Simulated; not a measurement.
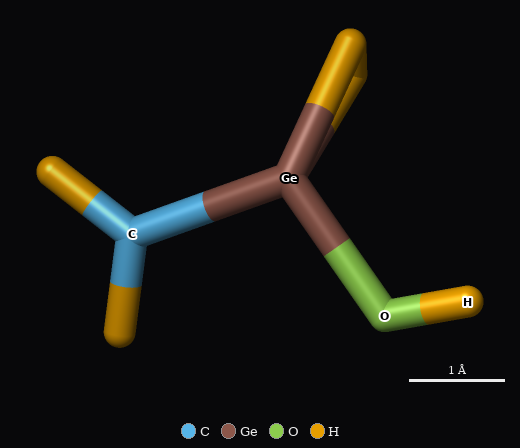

Fig. 1: The input geometry (stick view, seen at a tilt). Sticks mark near contacts. Bond lengths as drawn: C–Ge 1.91 Å, C–H 1.08 Å, Ge–H 1.55 to 1.66 Å, Ge–O 1.78 Å, H–H 0.43 Å and H–O 0.96 Å.

Single-point calculation, with input and output: CH$_{5}$GeO

The run: single-point calculation of CH$_{5}$GeO, multiplicity 2. Method and program: UKS B2GP-PLYP/def2-SVP.

Some settings of this run were made unusual or wrong on purpose. The geometry comes from this level: PBE0-D4/def2-TZVP.

**Input**
```yaml
crystal:
  periodic: [false, false, false]
  atoms:
    - {symbol: C, position_ang: [-1.059320, 0.554327, -0.812359]}
    - {symbol: Ge, position_ang: [0.564355, 0.058264, 0.058304]}
    - {symbol: O, position_ang: [0.067669, -1.222834, 1.196746]}
    - {symbol: H, position_ang: [-1.102398, 1.313067, -1.585213]}
    - {symbol: H, position_ang: [-1.994787, 0.075673, -0.545291]}
    - {symbol: H, position_ang: [1.918112, -0.200436, -0.875521]}
    - {symbol: H, position_ang: [1.618112, -0.500436, -0.925521]}
    - {symbol: H, position_ang: [0.798127, -1.564747, 1.715637]}
basis:
  gaussian: {orbitals: def2-SVP, fitting: {mean_field: def2-universal-jkfit}}
magnetization: {spin_polarized: true, initial_magnetization: 1}
hamiltonian: {xc: {name: B2GP-PLYP}}
accuracy: high
```

Run on 4 threads of Arm Neoverse V1, 23 GiB of memory available, shared host.

Run as:
```bash
dft run in.yaml --threads 4 --pin off --events-out ev --progress --plain --max-ram 10444MiB
```

**What the program printed**
```
Functional definition: B2GP-PLYP
  name "B2GP-PLYP"
  cite "Karton, Tarnopolsky, Lamère, Schatz & Martin, J. Phys. Chem. A 112, 12868 (2008) doi:10.1021/jp801805p"
  cite "Becke, Phys. Rev. A 38, 3098 (1988) doi:10.1103/PhysRevA.38.3098"
  cite "Lee, Yang & Parr, Phys. Rev. B 37, 785 (1988) doi:10.1103/PhysRevB.37.785"
  parameter a = 0.65
  parameter c = 0.36
  exchange = (1 - a)*b88_x + a*exact_x
  correlation = (1 - c)*lyp_c + c*(mp2_os + mp2_ss)
508 factors; integrals over basis functions are off by at most 2.4e-1 eV
mean field evaluation 1: about -59632.1212 eV, gradient 3.9e1 eV
mean field evaluation 2: about -59632.1207 eV, gradient 3.9e1 eV
mean field evaluation 4: about -59639.5958 eV, gradient 3.5e0 eV
mean field evaluation 8: about -59639.9892 eV, gradient 7.7e-1 eV
mean field evaluation 16: about -59640.0492 eV, gradient 7.5e-3 eV
mean field evaluation 32: about -59640.0492 eV, gradient 1.2e-7 eV
mean field -59640.04918486 eV, -2191.7313820662 hartree, gradient 3.6e-8 eV, S^2 0.785626; 3 other end points of the search recorded, 0 dependent functions left out
11 core orbitals not correlated: weight in the atoms' cores, before any rotation towards them, 1.000 or more for the frozen orbitals, at most 0.000 for the correlated occupied ones
reference -59640.04920236 eV, -2191.7313827093 hartree; 15, 14 occupied and 59, 60 virtual orbitals, 508 factors
second order -17.25256419 eV of doubles, -0.00000000 eV of singles
Total energy: -59646.26012547 eV, -2191.9596299236 hartree
```

**What the run reported**

```json
{"quantity": "outcome", "value": "converged"}
{"quantity": "total energy", "value": "−59646.2601 eV"}
{"quantity": "mean-field energy", "value": "−59640.0492 eV"}
{"quantity": "⟨S²⟩", "value": "0.786"}
{"quantity": "SCF solution under orbital rotations", "value": "stable"}
{"quantity": "wall time", "value": "3.6 s (CPU time 14 s)"}
{"quantity": "peak memory", "value": "0.36 GiB"}
```

**Diagnosis**

A setting was made wrong on purpose: two atoms are placed far too close. The program still converged; that alone doesn't make its numbers results for the intended system.
